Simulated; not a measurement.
Given this structure:

```cif
data_structure
_symmetry_space_group_name_H-M 'P 1'
_symmetry_Int_Tables_number 1
_cell_length_a 5.2401
_cell_length_b 5.2937
_cell_length_c 5.3242
_cell_angle_alpha 119.754
_cell_angle_beta 91.377
_cell_angle_gamma 117.611
_cell_volume 107.24
loop_
_atom_site_label
_atom_site_type_symbol
_atom_site_fract_x
_atom_site_fract_y
_atom_site_fract_z
_atom_site_occupancy
In1 In 0.00000 0.00000 0.00000 1
In2 In 0.17871 0.58649 0.79823 1
In3 In 0.67290 0.59027 0.30701 1
In4 In 0.47571 0.04119 0.45058 1
O1 O 0.37116 0.09915 0.91928 1
O2 O 0.78602 0.56245 0.61336 1
O3 O 0.07440 0.82665 0.20990 1
O4 O 0.25646 0.48213 0.39424 1
O5 O 0.86213 0.12159 0.65607 1
O6 O 0.58898 0.83973 0.13148 1
```

### Give a crystallographic description of this input.

The material is In₂O₃. All rotations and mirrors are lost; the group is P1. The cell comprises 2 formula units: 4 In, 6 O.

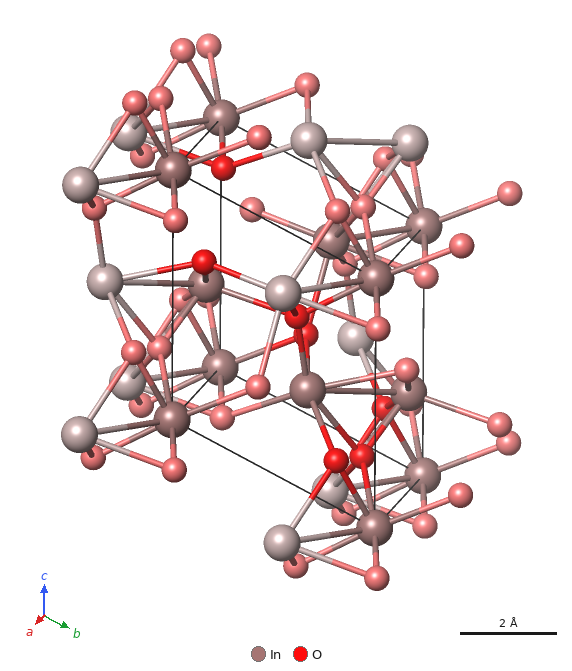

We look at a ball-and-stick model of the crystal slightly off an axis. The unit cell is outlined; an atom on or near a face, edge or corner is repeated at each equivalent position. Periodic images bonded to atoms of the box are shown as well, in fainter colours.

The structure comes from a structure as deposited in the Crystallography Open Database. The cell was then strained or its atoms displaced on purpose. The program was used for an electronic-structure calculation on it.

At this level of theory the run's own cell isn't at rest (compressed, at 56 GPa and forces up to 10.7 eV/Å), so its distances can differ from those at equilibrium, the more so the softer the solid.

Time and hardware: the LDA single point behind this (10 atoms in its input) took 28 s of wall time on 2 threads of Arm Neoverse V2, with a peak memory of 0.66 GiB. Command: `dft run input.yaml --threads 2 --pin off --max-ram 5120MiB --backend cpu --events-out ev --progress --plain --runs-dir out`. The host was shared, so the time is rough. The program was a development build.
